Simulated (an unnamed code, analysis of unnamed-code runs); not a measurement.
# V_Br in LiBr (Fm-3m), charge +1, part 2 of 2

How does the lattice of LiBr (Fm-3m) respond to V_Br at charge +1, and which states lie at the filling edge? The model is a cell of 54 host atoms with 1 Br taken out.

unnamed code; plane-wave PAW DFT, PBE; relaxation and single points of a defect supercell at fixed charge in a uniform background.

So far: Set-up; Relaxation, PBE.

### Step 3. Single point on the relaxed structure

Level of this step: plane-wave PAW DFT, PBE; single point of a charged defect supercell on the structure relaxed with PBE (unnamed code).

Defect states can disperse in a cell of this size, so the energy is taken again at a 2×2×2 shifted mesh, on the relaxed structure. This run also reports how far each state near the gap is spread.

The sampling is now a 2×2×2 shifted mesh.

The input, qp1.point/input.yaml:

```yaml
crystal:
  checkpoint: "../qp1.relax_smeared.run"
  host: checkpoint
total_charge: 1
basis:
  ecutwfc: 420
  xc_grid: 2
hamiltonian:
  xc: pbe
kpoints:
  mp_grid: { grid: [2, 2, 2], shift: [0.5, 0.5, 0.5] }
scf:
  occupations: { method: fermi_dirac, width: 0.01 }
  max_iter: 100
output:
  forces: true
  eigenvalues: true
  charged_corrections:
    epsilon: 3.56
    static_epsilon: 12.63
    defect_position: [0.5, 0.5, 0.5]
  eigenstates: { localisation: true }
  populations: true
  band_densities: [{ bands: [v1, v1] }, { bands: [c1, c1] }]
  write_density: true
  write_potential: true
  volumetric_format: npy
checkpoint:
  read: "../qp1.relax_smeared.run"
  write: "../qp1.point.run"
  compress: false
  write_wavefunctions: false
  write_every: 100000
```

On the command line:

```sh
$ dft run input.yaml --threads 4 --pin off --max-ram 7536MiB --backend cpu --events-out ev --progress --plain --runs-dir out
```

Numbers of over 12 decimals in the logs are rounded to 6 here.

What it wrote:

```text
[...]
crystal.checkpoint: the structure is that of <dir>, a `relax` run, at its step 4: its result, under pbe at a charge of 1 e; 53 atoms read, 0 with a starting moment; crystal.structure_sha256 for this input is
[...]
Crystal: 53 atoms, lattice volume = 1128.480 Å³
Basis set: ecut = 420 eV, 22123 PW (Γ), exchange–correlation on 160×160×160 points (8 copies of the dense FFT grid, shifted against one another)
Bands: 184, of which v1, the nominal top of the filled ones, is band 131 counted from 1 (130 counted from 0)
Symmetry: 1 space group operations
[...]
k-points: 4 of 8 (time reversal used)
[...]
iter 1 solved again at ethr=1.18e-5 eV; its pass at ethr=3.10e-3 eV (dr2=3.10e-2 eV) is discarded
[...]
SCF iter   6: F=-77974.672052 eV  HF=-77974.672052 eV  |F-HF|=1.15e-8  |Δ(HF+E_count)|=   1.85e-7  Δρ=8.84e-7  dr2=1.76e-8  ethr=3.82e-11  ⟨swp⟩=9.0  Hψ=4557  notcnv=0
SCF 1 converged in 6 iterations: F = -77974.672052 eV  dr2 = 1.76e-8
[...]
WARN: The input density's exchange-correlation potential varies sharply where the density is thin. Do not read a vacuum level from v_tot or v_xc, or from such a field of the output density. [...]
SCF converged after 6 iterations
Free energy (F): -77974.672052 eV
[...]
Internal energy: -77974.672052 eV  (E = F + TS)
E sigma→0 (E₀):  -77974.672052 eV
Fermi energy:    4.108471 eV
[...]
--- Forces (eV/Å), atoms counted from 1 ---
  atom   1  Li    -0.00014164    -0.00019313    -0.00023761
  atom   2  Br    -0.00054163    -0.00118086    -0.00123894
  [... 9 atoms left out ...]
  atom  12  Br     0.00791619     0.00012722    -0.00768911
  [... 3 atoms left out ...]
  atom  16  Br     0.00776471    -0.00725983     0.00009186
  [... 9 atoms left out ...]
  atom  26  Br    -0.00819207    -0.00853345    -0.00031037
  [... 1 atom left out ...]
  atom  28  Li    -0.00046038     0.00087203     0.01166241
  [... 3 atoms left out ...]
  atom  32  Li    -0.00073680     0.01191615     0.00000979
  atom  33  Br     0.00739112    -0.00009368     0.00726753
  atom  34  Li    -0.01159886    -0.00040860     0.00034204
  [... 9 atoms left out ...]
  atom  44  Li     0.01203000     0.00014688     0.00048654
  [... 1 atom left out ...]
  atom  46  Li    -0.00006961    -0.01146063     0.00071737
  [... 3 atoms left out ...]
  atom  50  Li    -0.00012273     0.00092647    -0.01204979
  [... 3 atoms left out ...]
  max |Σ_I F_I| component: 9.32e-6 eV/Å
--- Charged-cell corrections in eV (Makov–Payne, q = +1.000 e, ε = 3.560 of the electrons, 12.630 with the ions) ---
[...]
E_corr1          = +0.561065  (monopole, q²α_M/2εL)
  F Makov-Payne    = n/a  (the rows are of the electrons' constant alone; dft place-levels tells what screens the charge)
[...]
--- Band table (eV) ---
[...]
[... further k-points left out ...]
--- Löwdin populations: 53 sites ---
  site symbol       q [e]
     0     Li      2.3787
     1     Br      7.5506
  [... 9 atoms left out ...]
    11     Br      7.5513
  [... 3 atoms left out ...]
    15     Br      7.5513
  [... 9 atoms left out ...]
    25     Br      7.5513
  [... 1 atom left out ...]
    27     Li      2.3595
  [... 3 atoms left out ...]
    31     Li      2.3595
    32     Br      7.5513
    33     Li      2.3595
  [... 9 atoms left out ...]
    43     Li      2.3595
  [... 1 atom left out ...]
    45     Li      2.3595
  [... 3 atoms left out ...]
    49     Li      2.3595
  [... 3 atoms left out ...]
  spilling = 0.006417 (of n_electrons = 262.000000)
--- Band densities, each state counted as filled ---
  window                                       electrons  max residual (eV)  cut levels
  bands: [v1, v1]                               2.000000             1.6e-9           1
  bands: [c1, c1]                               2.000000             1.0e-4           0
```

Wall time 16 s (4 threads of AMD EPYC 9R45, shared host); peak memory 3.8 GiB.

In the SCF lines HF is the Harris–Foulkes energy and dr2 the Hartree energy of the density residual, in eV; the loop may stop once dr2 is under the threshold and the program's other checks hold. Hψ counts applications of the Hamiltonian.

Under PBE at a 2×2×2 shifted mesh the largest force component on this structure is 0.01 eV/Å.

States next to the filling edge at the first k-point, on the run's own zero (eigenstates.tsv). The participation number counts the atoms that a state is spread over, of 53; bands count from 0.

| spin | band | energy (eV) | occupation | participation | largest share on | share |
| --- | --- | --- | --- | --- | --- | --- |
| both | 125 | 1.617 | 2.00 | 18.6 | Br4 | 0.09 |
| both | 126 | 1.630 | 2.00 | 25.9 | Br43 | 0.06 |
| both | 127 | 1.652 | 2.00 | 23.4 | Br12 | 0.07 |
| both | 128 | 1.652 | 2.00 | 23.4 | Br29 | 0.07 |
| both | 129 | 1.747 | 2.00 | 28.9 | Br35 | 0.05 |
| both | 130 | 1.747 | 2.00 | 28.9 | Br47 | 0.05 |
| both | 131 | 6.450 | 0.00 | 21.5 | Li28 | 0.08 |
| both | 132 | 7.307 | 0.00 | 47.6 | Li28 | 0.03 |
| both | 133 | 7.574 | 0.00 | 48.5 | Li11 | 0.03 |
| both | 134 | 7.734 | 0.00 | 46.0 | Br2 | 0.03 |
| both | 135 | 7.891 | 0.00 | 48.7 | Li5 | 0.03 |

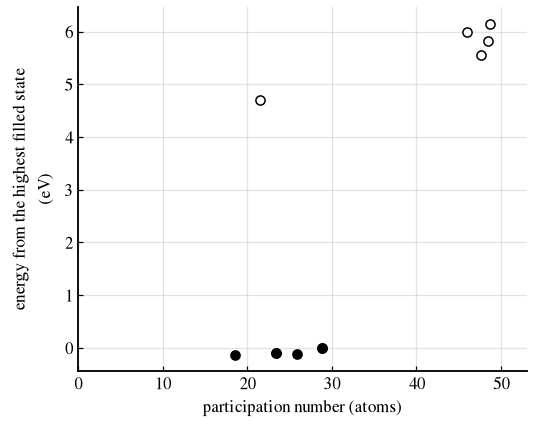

States next to the filling edge at the first k-point: energy against spread. Filled marks are occupied, open marks empty.

Under PBE at the first k-point of a 2×2×2 shifted mesh, the highest filled state is spread over 29 of 53 atoms, and the lowest empty one, 4.70 eV above it, is spread over 22 of 53 atoms.

Löwdin populations of the atoms near the centre, and their excess over far atoms of the same element, which can also hold differences between inequivalent host sites (the log counts sites from 0):

| atom | distance from the centre (Å) | electrons | excess |
| --- | --- | --- | --- |
| Li32 | 3.06 | 2.359 | -0.012 |
| Li34 | 3.06 | 2.359 | -0.012 |
| Li28 | 3.06 | 2.359 | -0.012 |
| Li50 | 3.06 | 2.359 | -0.012 |
| Li46 | 3.06 | 2.359 | -0.012 |
| Li44 | 3.06 | 2.359 | -0.012 |
| Br16 | 3.81 | 7.551 | 0.000 |
| Br12 | 3.82 | 7.551 | 0.000 |

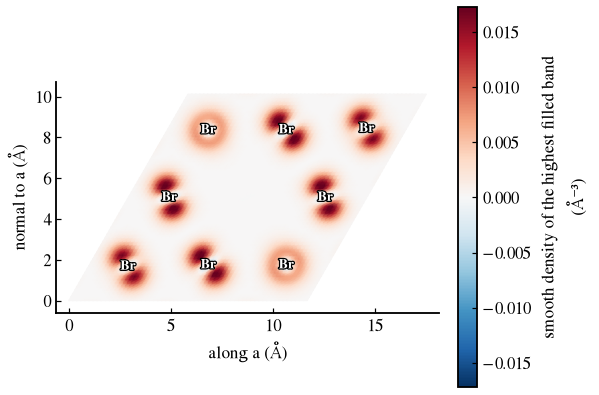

Smooth density of the highest filled band in the ac plane at fractional y = 0.500, through the centre, with atoms of Br within 0.45 Å of it.

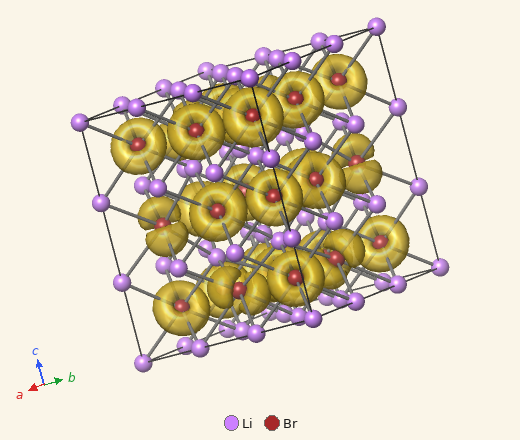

Surface of smooth density of the highest filled band = 0.0071 Å⁻³, which holds about 50 % of the integral of its size. Bonds to atoms that aren't drawn are left out.

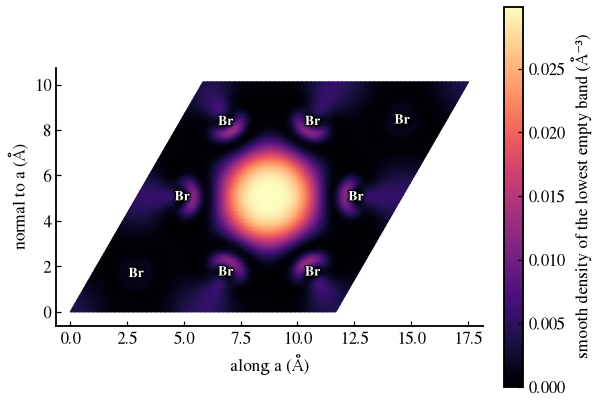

Smooth density of the lowest empty band in the ac plane at fractional y = 0.500, through the centre, with atoms of Br within 0.45 Å of it.

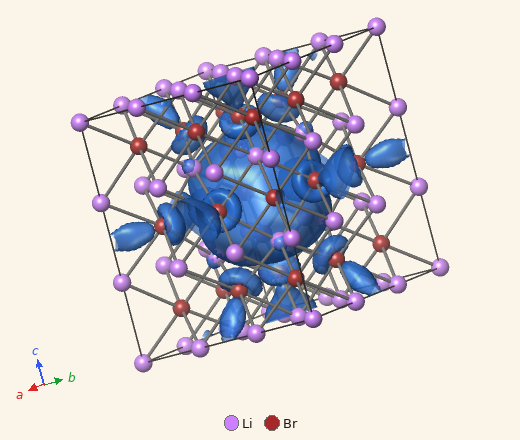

Surface of smooth density of the lowest empty band = 0.0041 Å⁻³, which holds about 70 % of the integral of its size. Bonds to atoms that aren't drawn are left out.

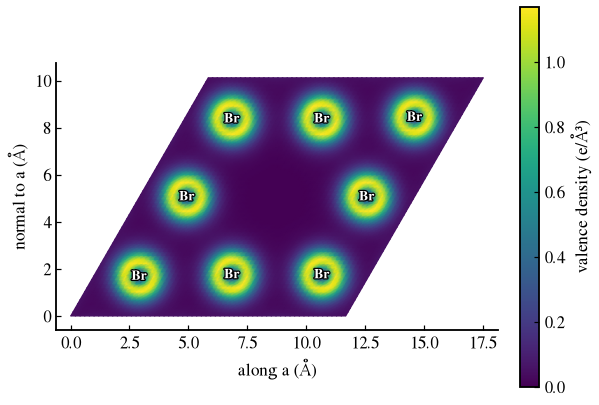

Valence density in the ac plane at fractional y = 0.500, through the centre, with atoms of Br within 0.45 Å of it. It is the smooth field of the valence electrons, not physical close to the nuclei.

From the caveats of place-levels on the PBE run of this state at a 2×2×2 shifted mesh, each cut to its opening words:

- charge +1: its alignment with the host at atomic sites is doubtful: the cell is too small to show whether the defect's potential has decayed: take a larger one

### Step 4. Outcome

| Property | Result |
| --- | --- |
| charge | +1 |
| total moment | none, the run has no spin polarisation |
| energy gained in the first finished relaxation of this state as set up | 0.90 eV, from the randomly displaced start |
| largest displacement from the ideal sites | 0.31 Å |
| atoms nearest to the centre | Li 3.06, Li 3.06, Li 3.06, Li 3.06, Li 3.06, Li 3.06 Å |
| correction by place-levels, image charge and alignment (PBE) | -0.08 eV |
| highest filled state at the first k-point | spread over 29 of 53 atoms |
| lowest empty state at the first k-point | 4.70 eV above it, spread over 22 of 53 atoms |

What this shows: At charge +1 the cell relaxes by 0.90 eV from its start (a figure that depends in part on that start) in its first finished relaxation; after the last one (PBE) atoms stand up to 0.31 Å from the ideal sites; at the first k-point the highest filled state is spread over 29 of 53 atoms and the lowest empty one lies 4.70 eV above it. place-levels (PBE) holds charge +1 at 0 μB, and puts (+1/0) at 3.99 eV above the valence top, with a gap of 4.91 eV. The energy fell by 0.903 eV from the randomly displaced start; against the sites as typed, Li50 ends farthest off, by 0.31 Å, once the mean shift is taken out. Against a neutral run at the same places, place-levels reads the difference in charge as narrow (0.60 Å where it is widest against the cell, wide from 1.65 Å); the carrier so read can be that of either run. Keep in mind: PBE makes the gap too small and tends to spread out bound carriers.

[Logs are printed without paths, hosts, clocks, repeated set-up lines and the standing remarks that a program may print on its own settings, such as how far it seeks lower states.]

[Hosts, paths, dates, database ids (printed as entryN), source tags and the programs' standing remarks are cut or masked in the printed files.]

[A defect's name tells the site on which it was built; relaxed atoms can leave that site.]

[For some hosts the program warned that the k-mesh of the response run may be too coarse for force constants and the static dielectric constant; such warnings are not shown here.]
